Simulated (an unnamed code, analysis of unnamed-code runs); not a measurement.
# In_Si in SiC (F-43m), charge +1, part 2 of 2

One charge state (+1) of a substitutional impurity in SiC (F-43m), run in a cell of 54 host atoms with 1 Si taken out and 1 In put in.

unnamed code; plane-wave PAW DFT, PBE; relaxation and single points of a defect supercell at fixed charge in a uniform background.

So far: The starting structure; Relaxation, PBE.

**3. Levels and charges at this geometry**

Level of this step: plane-wave PAW DFT, PBE; single point of a charged defect supercell on the structure relaxed with PBE; PAW set soft_1 (unnamed code).

Defect states can disperse in a cell of this size, so the energy is taken again at a 2×2×2 shifted mesh, on the relaxed structure. This run also reports how far each state near the gap is spread.

The sampling is now a 2×2×2 shifted mesh.

The input, qp1.point/input.yaml:

```yaml
crystal:
  checkpoint: "../qp1.relax_smeared.run"
  host: checkpoint
total_charge: 1
basis:
  ecutwfc: 420
  xc_grid: 2
hamiltonian:
  xc: pbe
  pseudopotentials: { kind: paw, paw: { folder: soft_1 } }
kpoints:
  mp_grid: { grid: [2, 2, 2], shift: [0.5, 0.5, 0.5] }
scf:
  occupations: { method: fermi_dirac, width: 0.01 }
  max_iter: 60
output:
  forces: true
  eigenvalues: true
  charged_corrections:
    epsilon: 7.06
    static_epsilon: 10.43
    defect_position: [0.333333, 0.666667, 0.666667]
  eigenstates: { localisation: true }
  populations: true
  band_densities: [{ bands: [v1, v1] }, { bands: [c1, c1] }]
  write_density: true
  write_potential: true
  volumetric_format: npy
checkpoint:
  read: "../qp1.relax_smeared.run"
  write: "../qp1.point.run"
  compress: false
  write_wavefunctions: false
  write_every: 100000
```

On the command line:

```
$ dft run input.yaml --threads 4 --pin off --max-ram 7536MiB --backend cpu --events-out ev --progress --plain --runs-dir out
```

Numbers of over 12 decimals in the logs are rounded to 6 here.

Log:

```text
[...]
Warning: at least one further symmetry operation maps every atom of the structure, as the run holds it, onto an atom to within 2.43e-5 (fractional), and is not used: no operation is sought that the atoms, as the run holds them, miss by more than 2.00e-5, [...]
crystal.checkpoint: the structure is that of <dir>, a `relax` run, at its step 6: its result, under pbe at a charge of 1 e; 54 atoms read, 0 with a starting moment; crystal.structure_sha256 for this input is
[...]
Crystal: 54 atoms, lattice volume = 566.950 Å³
Basis set: ecut = 420 eV, 11017 PW (Γ), exchange–correlation on 128×128×128 points (8 copies of the dense FFT grid, shifted against one another)
Bands: 166, of which v1, the nominal top of the filled ones, is band 112 counted from 1 (111 counted from 0)
Symmetry: 1 space group operations
[...]
k-points: 4 of 8 (time reversal used)
[...]
Stability of the state it starts from, as read at its close in the unpolarized treatment: not read negative (Ritz values of 1 − χ₀K, real part plus size of imaginary part, from 1.2 to 1.4, by its mixing steps under no symmetry)
[...]
iter 1 solved again at ethr=5.06e-4 eV; its pass at ethr=3.10e-3 eV (dr2=1.13e0 eV) is discarded
[...]
SCF iter   9: F=-28920.455250 eV  HF=-28920.455250 eV  |F-HF|=3.00e-8  |Δ(HF+E_count)|=   3.96e-8  Δρ=2.09e-6  dr2=3.87e-8  ethr=4.46e-11  ⟨swp⟩=11.0  Hψ=4867  notcnv=0
SCF 1 converged in 9 iterations: F = -28920.455250 eV  dr2 = 3.87e-8
[...]
SCF converged after 9 iterations
Free energy (F): -28920.455250 eV
[...]
Internal energy: -28920.439617 eV  (E = F + TS)
E sigma→0 (E₀):  -28920.447434 eV
Entropy (-TS):   -0.015633 eV (-0.290 meV/atom)
Fermi energy:    9.568354 eV
[...]
--- Forces (eV/Å), atoms counted from 1 ---
  atom   1  Si    -0.04894068     0.01215156     0.01273762
  atom   2  C      0.02358609    -0.02172156    -0.02204515
  [... 2 atoms left out ...]
  atom   5  Si     0.03387526     0.10055108     0.28890640
  [... 12 atoms left out ...]
  atom  18  C     -0.20531984    -0.08206189    -0.08151494
  [... 2 atoms left out ...]
  atom  21  Si     0.29142237     0.10035926     0.03328516
  [... 1 atom left out ...]
  atom  23  Si    -0.02777163     0.30749693    -0.02775425
  [... 6 atoms left out ...]
  atom  30  C     -0.08301123    -0.20343309    -0.08124103
  [... 2 atoms left out ...]
  atom  33  Si    -0.00651929    -0.00694771     0.10034665
  atom  34  C     -0.08342618    -0.08241275    -0.20298632
  atom  35  In     0.32311076     0.32226424     0.32136728
  atom  36  C     -0.42877842    -0.42739518    -0.42749067
  [... 14 atoms left out ...]
  atom  51  Si     0.10190580     0.29202757     0.03284190
  [... 3 atoms left out ...]
  max |Σ_I F_I| component: 1.91e-5 eV/Å
--- Charged-cell corrections in eV (Makov–Payne, q = +1.000 e, ε = 7.060 of the electrons, 10.430 with the ions) ---
[...]
E_corr1          = +0.355884  (monopole, q²α_M/2εL)
  F Makov-Payne    = n/a  (the rows are of the electrons' constant alone; dft place-levels tells what screens the charge)
[...]
--- Band table (eV) ---
[...]
[... further k-points left out ...]
--- Löwdin populations: 54 sites ---
  site symbol       q [e]
     0     Si      2.9914
     1      C      4.9015
  [... 2 atoms left out ...]
     4     Si      2.9797
  [... 12 atoms left out ...]
    17      C      4.8577
  [... 2 atoms left out ...]
    20     Si      2.9796
  [... 1 atom left out ...]
    22     Si      2.9788
  [... 6 atoms left out ...]
    29      C      4.8580
  [... 2 atoms left out ...]
    32     Si      2.9808
    33      C      4.8582
    34     In     12.2427
    35      C      4.9086
  [... 14 atoms left out ...]
    50     Si      2.9796
  [... 3 atoms left out ...]
  spilling = 0.008954 (of n_electrons = 224.000000)
--- Band densities, each state counted as filled ---
  window                                       electrons  max residual (eV)  cut levels
  bands: [v1, v1]                               2.000000             1.2e-4           1
  bands: [c1, c1]                               2.000000             1.2e-4           1
```

It took 32 s on 4 threads of Arm Neoverse V1, shared host; peak memory 2 GiB; 1.9 min of CPU time.

Under PBE at a 2×2×2 shifted mesh the largest force component on this structure is 0.43 eV/Å, so it isn't at rest in these settings.

States next to the filling edge at the first k-point, on the run's own zero (eigenstates.tsv). The participation number counts the atoms that a state is spread over, of 54; bands count from 0.

| spin | band | energy (eV) | occupation | participation | largest share on | share |
| --- | --- | --- | --- | --- | --- | --- |
| both | 105 | 8.673 | 2.00 | 30.7 | C10 | 0.07 |
| both | 106 | 8.828 | 2.00 | 34.0 | C16 | 0.06 |
| both | 107 | 8.828 | 2.00 | 34.0 | C28 | 0.07 |
| both | 108 | 9.191 | 2.00 | 30.1 | C10 | 0.06 |
| both | 109 | 9.192 | 2.00 | 30.1 | C18 | 0.07 |
| both | 110 | 9.341 | 2.00 | 8.8 | C36 | 0.28 |
| both | 111 | 9.698 | 0.00 | 13.6 | C34 | 0.19 |
| both | 112 | 9.699 | 0.00 | 13.6 | C18 | 0.19 |
| both | 113 | 12.047 | 0.00 | 49.6 | Si9 | 0.03 |
| both | 114 | 12.087 | 0.00 | 48.8 | Si9 | 0.03 |
| both | 115 | 12.087 | 0.00 | 48.8 | Si9 | 0.03 |

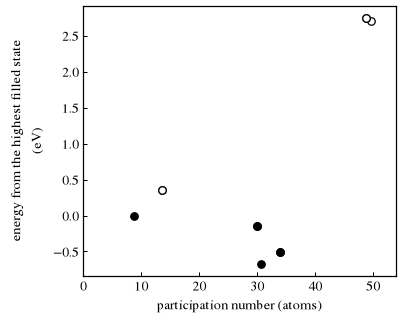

States next to the filling edge at the first k-point: energy against spread. Filled marks are occupied, open marks empty.

Valence electrons by atom (Löwdin), nearest atoms first, with the excess over far atoms of the same element, which can also hold differences between inequivalent host sites (the log counts sites from 0):

| atom | distance from the centre (Å) | electrons | excess |
| --- | --- | --- | --- |
| In35 | 0.01 | 12.243 | - |
| C34 | 2.14 | 4.858 | -0.036 |
| C18 | 2.14 | 4.858 | -0.036 |
| C36 | 2.14 | 4.909 | 0.014 |
| C30 | 2.15 | 4.858 | -0.036 |
| Si21 | 3.12 | 2.980 | -0.010 |
| Si33 | 3.12 | 2.981 | -0.008 |
| Si51 | 3.12 | 2.980 | -0.010 |

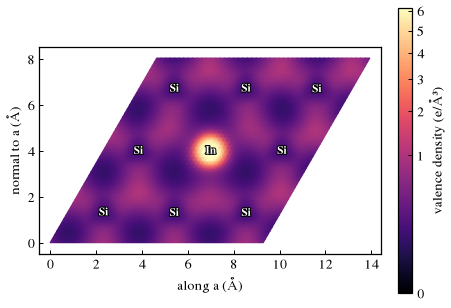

Valence density in the ac plane at fractional y = 0.667, through the centre, with atoms of Si and In within 0.45 Å of it. It is the smooth field of the valence electrons, not physical close to the nuclei. The colour scale is stretched toward low values.

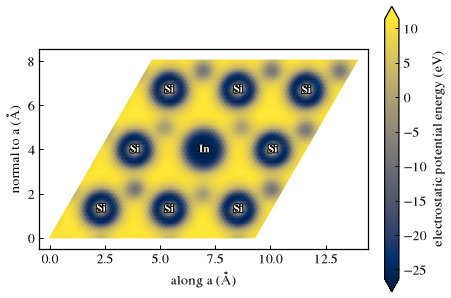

Electrostatic potential energy in the ac plane at fractional y = 0.667, through the centre, with atoms of Si and In within 0.45 Å of it. With pseudopotentials it is smooth inside the atoms' cores, unlike the true potential.

From the caveats of place-levels on the PBE run of this state at a 2×2×2 shifted mesh, each cut to its opening words:

- charge +1: it parts from the run at its places by a charge that spreads by about 1.8 Å along one vector (1.3 Å or more is wide), by its potential at epsilon 7.06, taken [...]
- charge +1: a band-filling correction moves a carrier to the host's band edge, which changes its energy by -0.020 eV
- charge +1: the host's ions (past the first shell or, of a walk that freed a part, those that it held) aren't shown at rest: they stand up to 0.030 Å off their sites, 1.63 [...]

**4. Results**

| Quantity | Value |
| --- | --- |
| charge | +1 |
| total moment | none, the run has no spin polarisation |
| energy gained in the first finished relaxation of this state as set up | 4.21 eV, from the randomly displaced start |
| largest displacement from the ideal sites | 0.25 Å |
| neighbours of In35 | C 2.14, C 2.14, C 2.14, C 2.14, Si 3.13, Si 3.13, Si 3.13, Si 3.13, Si 3.13, Si 3.13, Si 3.13, Si 3.13, Si 3.13, Si 3.13 Å |
| move of In35 off its site | 0.00 Å |
| states at the filling edge | filled in part |

What this shows: At charge +1 the cell relaxes by 4.21 eV from its start (a figure that depends in part on that start) in its first finished relaxation; after the last one (PBE) atoms stand up to 0.25 Å from the ideal sites. place-levels (PBE) holds charge +1 at 0 μB (lowest) and 2 μB (0.08 eV over the lowest), and puts (+1/0) at 0.00 eV (with band filling) above the valence top, with a gap of 1.37 eV. The energy fell by 4.206 eV from the randomly displaced start; against the sites as typed, C18 ends farthest off, by 0.25 Å, once the mean shift is taken out. Against a neutral run at the same places, place-levels reads the difference in charge as wide (1.76 Å where it is widest against the cell, wide from 1.31 Å); the carrier so read can be that of either run. Under PBE at a 2×2×2 shifted mesh, some levels at the filling edge are filled in part, under a smearing of 0.01 eV. Under PBE at a 2×2×2 shifted mesh, the place-levels run that reads this state adds a band-filling term of -0.02 eV, which it does where it finds carriers beyond a band edge of the host. Limits: PBE makes the gap too small and tends to spread out bound carriers; spin–orbit coupling, which can matter with heavy atoms, is left out; force components of up to 0.43 eV/Å remain in a run at the final settings.

[Logs are printed without paths, hosts, clocks, repeated set-up lines and the standing remarks that a program may print on its own settings, such as how far it seeks lower states.]

[Hosts, paths, dates, database ids (printed as entryN), source tags and the programs' standing remarks are cut or masked in the printed files.]

[A defect's name tells the site on which it was built; relaxed atoms can leave that site.]

[For some hosts the program warned that the k-mesh of the response run may be too coarse for force constants and the static dielectric constant; such warnings are not shown here.]
